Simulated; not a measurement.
**Single-point calculation, with input and output: AlAs**

System: AlAs (F-43m, 4 atoms in the cell).
Method: DFT LDA, scalar-relativistic, plane waves, PAW, no spin polarisation.

The structure derives from an entry of the Crystallography Open Database. Figures and captions count atoms from 1; the log counts them from 0 in places.

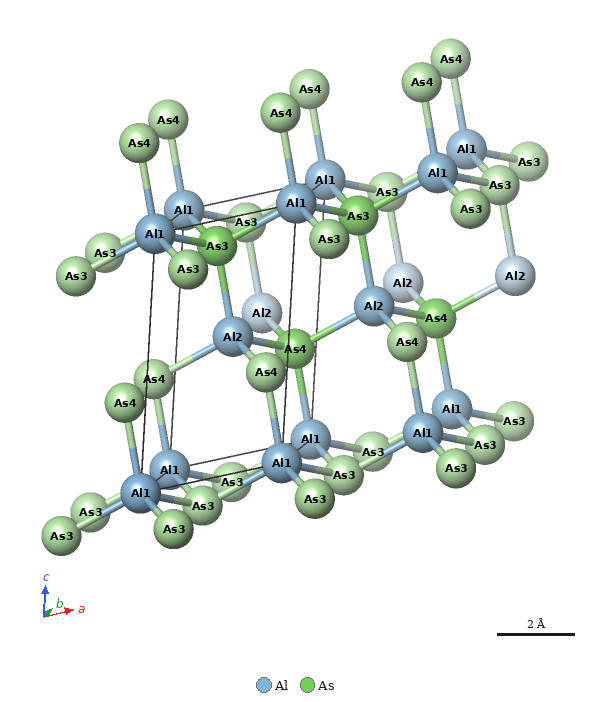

Figure 1. The structure (ball-and-stick view of the cell of the calculation, repeated 2 × 1 × 1, seen slightly off an axis; neighbours outside the cell are drawn fainter; atoms are numbered from 1 in the order of the input). Near neighbours in the crystal (not all of them lie inside the picture): Al has 4 As at 2.44 Å; As has 4 Al at 2.44 Å.

## Summary

```tsv
quantity	value
outcome	converged
space group (tolerance 0.01 Å)	F-43m (216)
electrons treated	36
free energy	−10574.9829 eV
Fermi energy	7.002 eV
gap on the k-point mesh	1.39 eV
pressure	0.00 GPa
largest force (length of the vector)	under 0.001 eV/Å
hardware	1 thread of Intel Xeon @ 2.50GHz (Skylake/Cascade Lake), 32 GiB of memory available, shared host
wall time	36 s
peak memory	0.58 GiB
```

## Remarks

Warnings of the run: the k-point mesh lowers the symmetry that the run can use.

## Input
```yaml
crystal:
  lattice:
    - [0.0, -2.8145444902, -2.8145444902]
    - [-2.8145444902, 0.0, -2.8145444902]
    - [2.8145444902, 2.8145444902, -5.6290889804]
  atoms:
    - { symbol: Al, position: [0.0, 0.0, 0.0] }
    - { symbol: Al, position: [0.5, 0.5, 0.5] }
    - { symbol: As, position: [0.375, 0.375, 0.875] }
    - { symbol: As, position: [0.875, 0.875, 0.375] }
basis:
  ecutwfc: 420
kpoints:
  mp_grid: { grid: [9, 9, 8] }
hamiltonian:
  xc: lda
scf:
  occupations: { method: gaussian, width: 0.05 }
output:
  forces: true
  stress: true
  eigenvalues: true
  write_density: true
  write_potential: true
  elf: true
  volumetric_format: npy
```

Command:
```bash
dft run input.yaml --threads 1 --pin off --max-ram 2048MiB --backend cpu --events-out ev --progress --plain --runs-dir out
```

## What the program printed
```
Warning: crystal.symmetry: narrowed to the stabiliser of the k-point mesh — unitary ops 12 → 4; excluded 8 operations that carry a point of the 9×9×8 mesh (shift [0, 0, 0]) off the mesh (the run samples exactly the mesh kpoints.mp_grid names, as under crystal.symmetry.detect: false, and its converged state has the mesh's symmetry, not the crystal's; ε∞, the Born charges and the force constants of a linear response (`dielectric:` by the response, `phonons.method: dfpt`) are averaged over those of the crystal's operations that the state keeps within a tolerance, where `mesh_tensors`, `unaveraged_element` or `gamma_mean_max_change_ev_ang2` stands beside them; a row that `dielectric.field_direction` solves alone is averaged likewise, with nothing beside; a Γ-centred mesh of equal divisions is mapped onto itself by every operation and keeps the whole group, as does a half-shifted one under kpoints.further_shifts: images)
Engine: dft, x86_64-unknown-linux-gnu
Pseudopotentials: kind: paw
Pseudopotential: Al, paw, valence charge 3, recommended cutoff 420 eV (normal), Al.paw
Pseudopotential: As, paw, valence charge 15, recommended cutoff 420 eV (normal), As.paw
Functional definition: SPW92
  exchange = slater_x
  correlation = pw_c
Crystal: 4 atoms, lattice volume = 89.183 Å³
Basis set: ecut = 420 eV, 1755 PW (Γ)
Bands: 22, of which v1, the nominal top of the filled ones, is band 18 counted from 1 (17 counted from 0)
Symmetry: 4 space group operations
k-points: 185 of 648 (time reversal used)
Non-local potential: Al, projectors of the file, l = 0: 2, l = 1: 2, l = 2: 1
Non-local potential: As, projectors of the file, l = 0: 2, l = 1: 2, l = 2: 3, l = 3: 1
PAW form: soft (Blöchl's): semilocal exchange-correlation on the pseudo side does not see the compensation charge
PAW frozen core: Al, regenerated for the run's functional, and the local potential with it (the file was generated under x = pbe(κ = 0.804, μ = 0.2195149727645171), c = pbe(β = 0.06672455060314922))
PAW frozen core: As, regenerated for the run's functional, and the local potential with it (the file was generated under x = pbe(κ = 0.804, μ = 0.2195149727645171), c = pbe(β = 0.06672455060314922))
PAW one-centre angular grid: Al, 110 points (default); XC on 64 Gauss nodes
PAW one-centre angular grid: As, 590 points (default); XC on 64 Gauss nodes
Initial density: superposition of atomic densities (neutral atoms: chi_scale 0, normalization atom), corrected by the library's trained network
Initial wavefunctions: pseudopotential atomic-orbital guess
Functional: x = slater, c = lda
SCF iter   1: F=—  HF=-10574.985356 eV  |F-HF|=—  |Δ(HF+E_count)|=         —  Δρ=4.00e-3  dr2=7.63e-3  ethr=1.77e-3  ⟨swp⟩=6.2  Hψ=20105  notcnv=0
preconditioner: auto → Resta (q_TF=auto, 2.345 Å⁻¹)  ε∞=4.5  [insulator: Δε(μ)=1.386 eV  Ē_g=8.449 eV  σ=0.050 eV  W_gap=1.00  n_scr=22 (ndim 8)  ℏωp=15.7 eV  f_vac=0.004  D(μ)=0.00/eV (n_scr^D=0)  ε∞_Penn≈4.5]
SCF iter   2: F=—  HF=-10574.983191 eV  |F-HF|=—  |Δ(HF+E_count)|=   2.17e-3  Δρ=2.34e-3  dr2=2.73e-3  ethr=2.12e-5  ⟨swp⟩=1.1  Hψ=5636  notcnv=0
SCF iter   3: F=—  HF=-10574.982899 eV  |F-HF|=—  |Δ(HF+E_count)|=   2.92e-4  Δρ=3.15e-4  dr2=1.06e-4  ethr=7.58e-6  ⟨swp⟩=1.0  Hψ=4070  notcnv=0
SCF iter   4: F=—  HF=-10574.982896 eV  |F-HF|=—  |Δ(HF+E_count)|=   3.21e-6  Δρ=9.44e-5  dr2=6.85e-6  ethr=2.93e-7  ⟨swp⟩=3.0  Hψ=7486  notcnv=0
SCF iter   5: F=—  HF=-10574.982897 eV  |F-HF|=—  |Δ(HF+E_count)|=   1.69e-6  Δρ=2.47e-5  dr2=6.03e-7  ethr=1.90e-8  ⟨swp⟩=2.0  Hψ=7375  notcnv=0
SCF iter   6: F=-10574.982897 eV  HF=-10574.982897 eV  |F-HF|=3.33e-9  |Δ(HF+E_count)|=   7.78e-7  Δρ=5.62e-6  dr2=4.24e-8  ethr=2.78e-10  ⟨swp⟩=9.1  Hψ=35455  notcnv=0
SCF 1 converged in 6 iterations: F = -10574.982897 eV  dr2 = 4.24e-8
  greatest PAW one-centre occupation: 0.999 electrons in one spin orbital (limit 2), on the As atom at site 3 (counted from 0), in its partial waves of l = 2
SCF converged after 6 iterations
Free energy (F): -10574.982897 eV
Harris-Foulkes:  -10574.982897 eV  (|F-HF|=3.33e-9)
Internal energy: -10574.982897 eV  (E = F + TS)
E sigma→0 (E₀):  -10574.982897 eV
Fermi energy:    7.002153 eV
--- Per-component energies (eV) ---
  E_band       = -538.986851
  E_kinetic    = 255.607442
  E_local      = -4218.793152  (includes V_loc(G=0)·N_el)
  E_nonlocal   = -1308.150143
  E_hartree    = 2253.375418
  E_xc         = -237.260498
  E_vxc        = -218.700891  (∫ρ·V_xc dr)
  E_paw        = -4394.943443  (= ΣΔE_a)
  E_vpaw       = 444.292335  (= ΣTr[D̂ρ^β])
  E_aug_tail   = 0.000007  (compensation charges beyond the density's cutoff)
  E_ewald      = -2929.080422
  E_core_change = 4.261893  (= ΣΔE_core)
  E_smearing   = -0.000000  (= −TS)
  E_closure    = 0.000000  (closes the sum)
  Σ components = -10574.982897   (vs F -10574.982897, Δ=0.00e0)
--- Forces (eV/Å), atoms counted from 1 ---
  atom   1  Al    -0.00019932    -0.00019932     0.00020046
  atom   2  Al    -0.00019932    -0.00019932     0.00020046
  atom   3  As     0.00020214     0.00020214    -0.00020228
  atom   4  As     0.00020214     0.00020214    -0.00020228
  max |Σ_I F_I| component: 5.65e-6 eV/Å
--- Stress (GPa, compression-positive) ---
        0.001546      -0.002553       0.002549
       -0.002553       0.001546       0.002549
        0.002549       0.002549       0.001562
  P = ⅓ Tr σ = 0.0016 GPa (0.016 kbar)
--- Band table (eV; the first three rows and the last of 185) ---
  k-point 0: bands = ["-28.2171", "-28.2170", "-28.2170", "-28.2168", "-28.2160", "-28.2160", "-28.2055", "-28.2055", "-28.2053", "-28.2053", "-5.6987", "-4.2557", "0.6493", "5.4743", "5.4743", "6.3052", "6.3053", "6.3053", "8.2873", "8.3873", "10.6024", "10.6024"]
  k-point 1: bands = ["-28.2171", "-28.2170", "-28.2170", "-28.2168", "-28.2161", "-28.2161", "-28.2055", "-28.2055", "-28.2053", "-28.2053", "-5.6594", "-4.3391", "0.8195", "5.4978", "5.4978", "5.8006", "6.2607", "6.2607", "8.4208", "8.6583", "10.6464", "10.6830"]
  k-point 2: bands = ["-28.2171", "-28.2168", "-28.2168", "-28.2168", "-28.2162", "-28.2162", "-28.2055", "-28.2055", "-28.2053", "-28.2053", "-5.5436", "-4.5546", "1.2942", "4.8464", "5.5670", "5.5670", "6.1426", "6.1426", "8.5196", "9.0566", "10.8865", "10.8865"]
  k-point 184: bands = ["-28.2170", "-28.2170", "-28.2159", "-28.2159", "-28.2154", "-28.2154", "-28.2056", "-28.2056", "-28.2049", "-28.2049", "-3.9852", "-3.9852", "1.2358", "1.2358", "3.3766", "3.3766", "4.4356", "4.4356", "9.5074", "9.5074", "11.3070", "11.3070"]
```

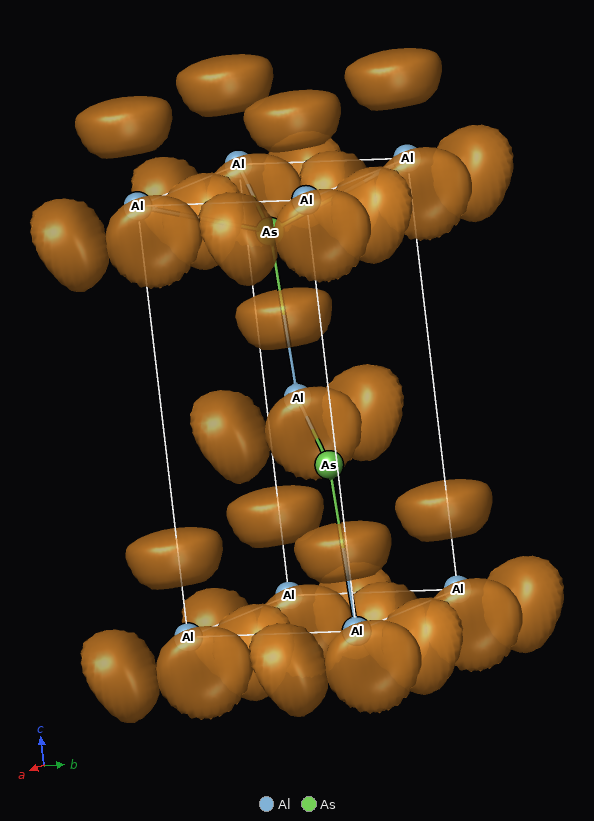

Figure 2. Isosurface of the electron localisation function at 0.75 (orange), seen slightly off an axis. Only the valence region is drawn (cores and ρ < 0.01 e/Å³ removed). Sticks mark near contacts. The outline is the calculation cell. The ELF exceeds this value in eight regions between bonded Al–As atoms (shared pairs), counted in one cell of 4 atoms. Along the contacts the grid gives the following. Al–As (2.44 Å): the ELF peaks at about 0.90 between the atoms (a shared electron pair). The fields are those of the smooth PAW valence density.

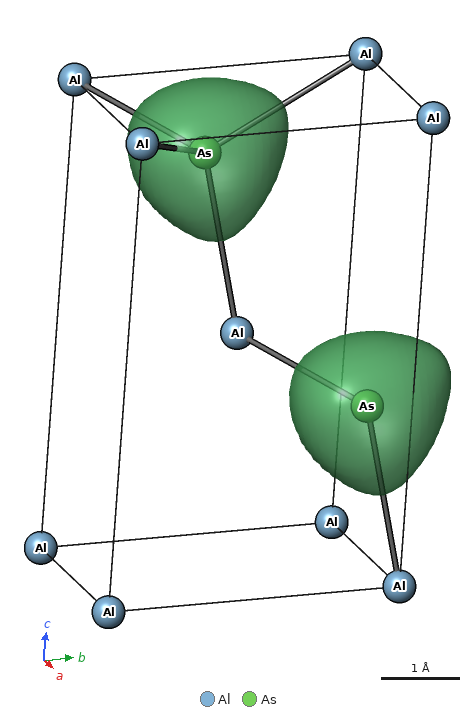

Figure 3. Isosurface of the valence electron density at 0.5 e/Å³ (green), seen slightly off an axis. Sticks mark near contacts. The outline is the calculation cell. At this value the density breaks into separate islands; it holds about 70 % of the electrons treated as valence. It is pinched off along the Al–As (2.44 Å) contacts. On the grid the lowest density along these lines, outside the cores, is 0.37 e/Å³ (Al–As, 2.44 Å).

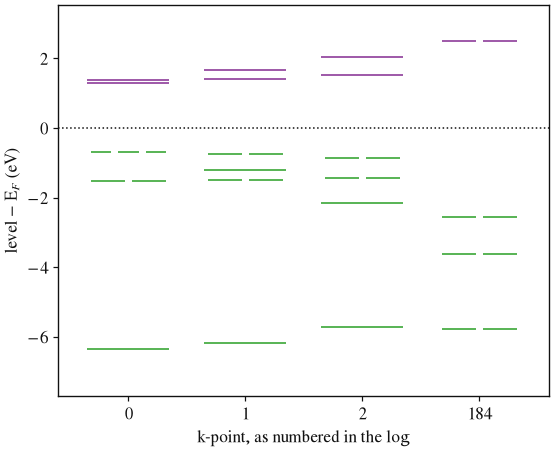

Figure 4. Kohn–Sham levels near the Fermi level (dotted) at the few k-points that the log prints; levels within 0.02 eV of each other stand side by side. Among these points the highest filled and lowest empty levels are 1.98 eV apart; the gap on the full mesh, 1.39 eV, has an edge at a point that isn't printed.
